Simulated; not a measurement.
## Energy of Al₂Cu along a strain of the cell

System: Al₂Cu (P4/mmm, 3 atoms in the cell).
Method: Kohn-Sham DFT of a periodic cell, PBEsol, all-electron LAPW, scalar-relativistic, no spin polarisation.

The 5 runs differ only in the geometry, by a strain of the cell at fixed fractional positions. Against run 3, the strain is εzz = η. The structure derives from a Materials Project entry.

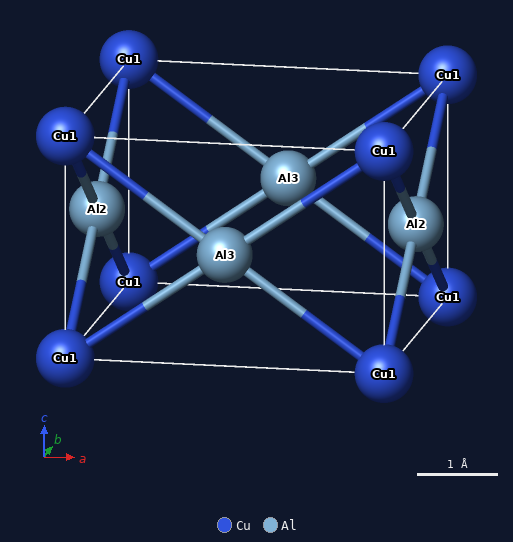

Figure 1. The structure of run 3 (ball-and-stick view of the cell of the calculation, seen slightly off an axis; atoms are numbered from 1 in the order of the input). An atom can appear more than once, as a periodic image.

## Input of run 3
```yaml
crystal:
  lattice:
    - [4.105182, 0.0, 0.0]
    - [0.0, 4.105182, 0.0]
    - [0.0, 0.0, 2.891313]
  atoms:
    - { symbol: Cu, position: [0.0, 0.0, 0.0] }
    - { symbol: Al, position: [0.0, 0.5, 0.5] }
    - { symbol: Al, position: [0.5, 0.0, 0.5] }
kpoints:
  mp_grid: { grid: [7, 7, 9] }
scf:
  occupations: { method: fermi_dirac, width: 0.05 }
hamiltonian:
  xc: pbesol
  pseudopotentials: { kind: all_electron, lapw: { basis_error: 0.002 } }
output:
  forces: true
  stress: true
  eigenvalues: true
```

Command:
```bash
dft run input.yaml --threads 2 --pin off --max-ram 8192MiB --backend cpu --events-out ev --progress --plain --runs-dir out
```

Run 2 differs from it as follows:
```diff
-    - [0.0, 0.0, 2.891313]
+    - [0.0, 0.0, 2.83348674]
```

## Results, with one run withheld

| run | strain parameter η (%) | free energy per atom, from the lowest run given (meV) | pressure (GPa) |
| --- | --- | --- | --- |
| 1 | −4.0000 | 0.62 | 1.75 |
| 2 | −2.0000 | ? | ? |
| 3 | 0.0000 | 0.00 | −2.36 |
| 4 | 2.0000 | 9.76 | −3.97 |
| 5 | 4.0000 | 25.14 | −5.32 |

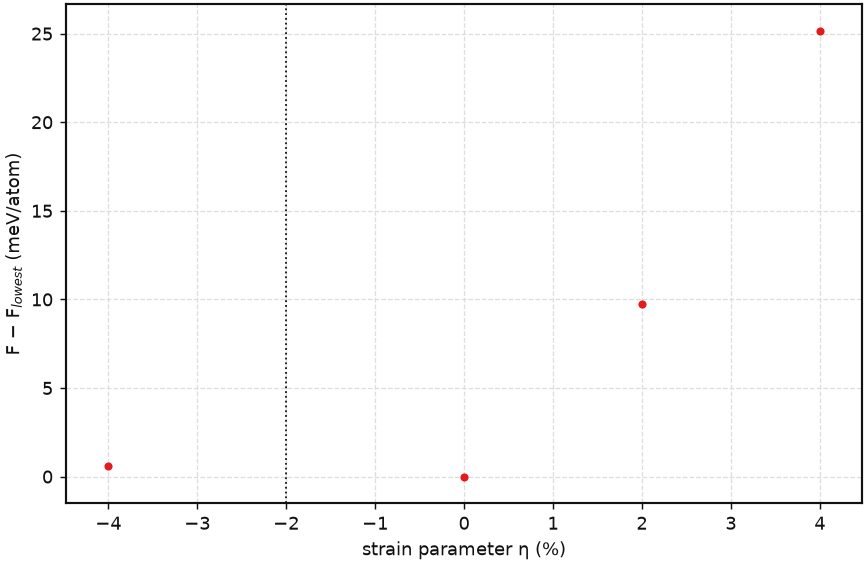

Figure 2. Free energy per atom of the runs given; the dotted line marks run 2.

Fit the runs given and predict run 2.

A quadratic polynomial in the coordinate, fitted to the 4 runs given, misses them by at most 0.24 meV per atom. With x = η − 0.5000, it reads F = 1.9178 + 3.8756 x + 0.79568 x² (meV per atom). At run 2 it gives −2.80 meV per atom, and the run itself gives −3.22. The fit has its minimum at η = −1.9354 %.

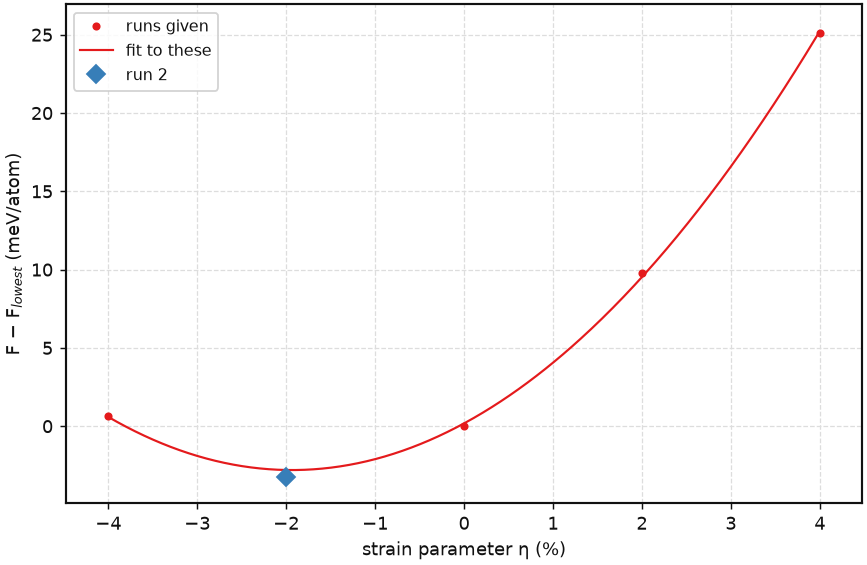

Figure 3. The fit and the withheld run.

## Output, shortened to warnings, some set-up lines, iterations and results (run 2)
```
Basis set: ecut = 236.05842924996418 eV, 391 PW (Γ), exchange–correlation at level 2
Symmetry: 16 space group operations
k-points: 50 of 441
Initial density: superposition of atomic densities (chi_scale 0.1, normalization cell, long waves kept (reshape's long-wave potential 0.00 eV rms))
[...]
SCF iter   1: F=—  HF=-58189.440251 eV  |F-HF|=—  |Δ(HF+E_count)|=         —  Δρ=4.66e-2  dr2=1.16e0  ethr=2.81e-3  ⟨swp⟩=2.0  Hψ=8249  notcnv=0
SCF iter   2: F=—  HF=-58197.621867 eV  |F-HF|=—  |Δ(HF+E_count)|=    8.18e0  Δρ=5.24e-2  dr2=3.22e0  ethr=2.81e-3  ⟨swp⟩=3.0  Hψ=4247  notcnv=0
SCF iter   3: F=—  HF=-58189.461766 eV  |F-HF|=—  |Δ(HF+E_count)|=    8.16e0  Δρ=3.42e-2  dr2=1.45e0  ethr=2.81e-3  ⟨swp⟩=2.8  Hψ=3722  notcnv=0
SCF iter   4: F=—  HF=-58187.191884 eV  |F-HF|=—  |Δ(HF+E_count)|=    2.27e0  Δρ=1.11e-2  dr2=1.04e-1  ethr=2.54e-4  ⟨swp⟩=2.0  Hψ=6370  notcnv=0
SCF iter   5: F=—  HF=-58187.146674 eV  |F-HF|=—  |Δ(HF+E_count)|=         —  Δρ=3.31e-3  dr2=1.61e-2  ethr=2.53e-4  ⟨swp⟩=2.3  Hψ=3645  notcnv=0
SCF iter   6: F=—  HF=-58187.140448 eV  |F-HF|=—  |Δ(HF+E_count)|=   6.23e-3  Δρ=1.01e-3  dr2=6.43e-4  ethr=3.93e-5  ⟨swp⟩=2.2  Hψ=3458  notcnv=0
SCF iter   7: F=—  HF=-58187.138298 eV  |F-HF|=—  |Δ(HF+E_count)|=   2.15e-3  Δρ=5.88e-4  dr2=5.47e-4  ethr=1.57e-6  ⟨swp⟩=2.9  Hψ=3517  notcnv=0
SCF iter   8: F=—  HF=-58187.138281 eV  |F-HF|=—  |Δ(HF+E_count)|=   1.64e-5  Δρ=6.74e-4  dr2=5.79e-4  ethr=1.33e-6  ⟨swp⟩=2.0  Hψ=3412  notcnv=0
SCF iter   9: F=—  HF=-58187.138087 eV  |F-HF|=—  |Δ(HF+E_count)|=   1.95e-4  Δρ=4.26e-4  dr2=2.18e-4  ethr=1.33e-6  ⟨swp⟩=2.0  Hψ=3412  notcnv=0
SCF iter  10: F=—  HF=-58187.137948 eV  |F-HF|=—  |Δ(HF+E_count)|=   1.38e-4  Δρ=5.79e-5  dr2=2.16e-6  ethr=5.31e-7  ⟨swp⟩=2.5  Hψ=3443  notcnv=0
SCF iter  11: F=—  HF=-58187.137942 eV  |F-HF|=—  |Δ(HF+E_count)|=   6.74e-6  Δρ=1.20e-5  dr2=5.63e-8  ethr=5.27e-9  ⟨swp⟩=2.9  Hψ=3548  notcnv=0
SCF iter  12: F=-58187.137941 eV  HF=-58187.137941 eV  |F-HF|=5.35e-8  |Δ(HF+E_count)|=   4.23e-7  Δρ=2.64e-6  dr2=3.46e-9  ethr=1.37e-10  ⟨swp⟩=3.0  Hψ=3756  notcnv=0
SCF 1 converged in 12 iterations: F = -58187.137941 eV  dr2 = 3.46e-9
SCF converged after 12 iterations
Free energy (F): -58187.137941 eV
Harris-Foulkes:  -58187.137941 eV  (|F-HF|=5.35e-8)
Internal energy: -58187.124817 eV  (E = F + TS)
E sigma→0 (E₀):  -58187.131379 eV
Entropy (-TS):   -0.013124 eV (-4.375 meV/atom)
Fermi energy:    10.752040 eV
--- Per-component energies (eV) ---
  E_band       = -1481.035643
  E_kinetic    = 58979.175919
  E_xc         = -2790.493696
  E_electrostatic = -114375.807040  (all electrons and nuclei)
  E_smearing   = -0.013124  (= −TS)
  E_closure    = 0.000000  (closes the sum)
  E_atoms      = -58174.537537  (free atoms, spherical and without spin; not in F)
  Σ components = -58187.137941   (vs F -58187.137941, Δ=0.00e0)
  Basis errors (estimates in eV, not in F): energy 7.2e-4 per atom: plane waves 6.7e-4 (3.9e-4 summed), levels above the bands 1.9e-39, relativity 4.3e-9, radial functions 4.9e-5, core shells 5.3e-11; eigenvalues (radial functions only) 2.5e-6; not estimated: angular momenta, meshes, grids; target …
--- Forces (eV/Å), atoms counted from 1 ---
  atom   1  Cu    -0.00000000    -0.00000000     0.00000000
  atom   2  Al     0.00000000     0.00000000     0.00000000
  atom   3  Al    -0.00000000     0.00000000     0.00000000
  max |Σ_I F_I| component: 1.48e-31 eV/Å
--- Stress (GPa, compression-positive) ---
       -0.750607       0.000000       0.000000
        0.000000      -0.750607       0.000000
        0.000000       0.000000       0.159111
  P = ⅓ Tr σ = -0.4474 GPa (-4.474 kbar)
```

Timing: 5 timed runs behind this (PBEsol single point; inputs of 3 atoms) took 4.9 to 5.8 s of wall time each (median 5 s), on 2 threads of Intel Xeon 6975P-C (Granite Rapids). The hosts were shared, and the program was a development build.
